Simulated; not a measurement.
## Al2O3 (Corundum, R-3c): ε0 along the axis against volume, fitted and tested on a withheld row

System: Al2O3 (Corundum, R-3c), 6 O and 4 Al in the cell. From the study “Al2O3 (Corundum, R-3c): zone-centre modes under pressure”.

Method: DFT LDA, scalar-relativistic, plane waves, PAW; PAW set soft_1. Settings shared by all rows: cutoff 420 eV, 6×6×6 k-mesh. The PAW files were made for PBE; the program adapts parts of them to the functional of the run, but their partial waves stay those of PBE, an approximation that was not tested in this session. Only the zone centre was solved, so an instability at another wavevector cannot show here.

Each row is one cell with its response, relaxed at fixed volume as far as symmetry leaves anything free; energies are extrapolated to zero smearing, and E0 is that at rest; the axis is the Cartesian z axis of the cell; shape and atoms are relaxed in each cell where symmetry leaves them free.

Computed values, one withheld:

```csv
volume (Å³/atom),ε0 along the axis
7.4884,9.166
7.6548,9.503
7.8212,9.873
7.9876,10.280
8.154,10.731
8.2372,10.975
8.3204,11.233
8.4868,?
8.6532,12.430
8.8197,13.149
```

Q: What ε0 along the axis should the row at volume = 8.4868 Å³/atom hold? Fit a suitable law to the other rows.

**Law.** No simple law fixes how ε0 follows the volume; over a few percent its logarithm is smooth, so a cubic in u = ln(V/8.2372) is fitted. In symbols, ln ε0 = c0 + c1 u + c2 u² + c3 u³.

**Fit.** Least squares on 9 rows gives c0 = 2.39559, c1 = 2.26755, c2 = 4.85878 and c3 = 9.44649.

```csv
volume (Å³/atom),ln ε0,computed,fit,computed − fit
7.4884,2.2155,9.166,9.1654,0.0006
7.6548,2.2516,9.503,9.5040,-0.0010
7.8212,2.2898,9.873,9.8731,-0.0001
7.9876,2.3302,10.280,10.2794,0.0006
8.154,2.3731,10.731,10.7302,0.0008
8.2372,2.3956,10.975,10.9747,0.0003
8.3204,2.4189,11.233,11.2333,-0.0003
8.6532,2.5201,12.430,12.4315,-0.0015
8.8197,2.5763,13.149,13.1474,0.0016
```

At u = 0 the slope d ln ε0 / d ln V is 2.27, so ε0 rises as the cell expands.

**Prediction.** At volume = 8.4868 Å³/atom, the fit gives ln ε0 = 2.4679, so the law predicts 11.7972. The computed value is 11.796, 0.0012 below the prediction (under 0.1 % of it). The row lies between fitted rows, so this is an interpolation.

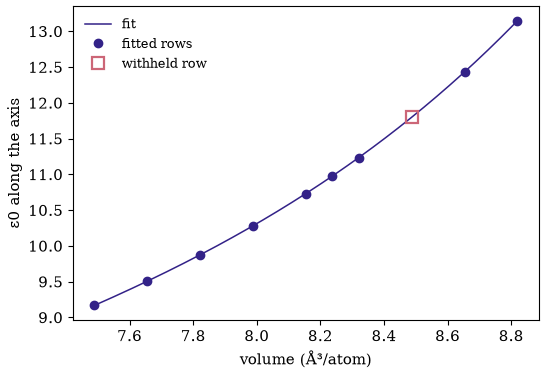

The rows, the fitted law and the withheld row.

Measured cost of this study's runs, whether or not they are used above (LDA, Al2O3, 10 atoms, k-mesh 6×6×6, cutoff 420 eV), all on 8 threads of Arm Neoverse N1, shared host:

| run | runs | wall time |
| --- | --- | --- |
| cell relaxation | 11 | 3.4 to 12 s each |
| DFPT phonons | 10 | 71 to 79 s each |

[Logs are printed without paths, hosts, clocks, repeated set-up lines and the standing remarks that a program may print on its own settings, such as how far it seeks lower states.]

[Hosts, paths, dates, database ids (printed as entryN), source tags and the programs' standing remarks are cut or masked in the printed files.]
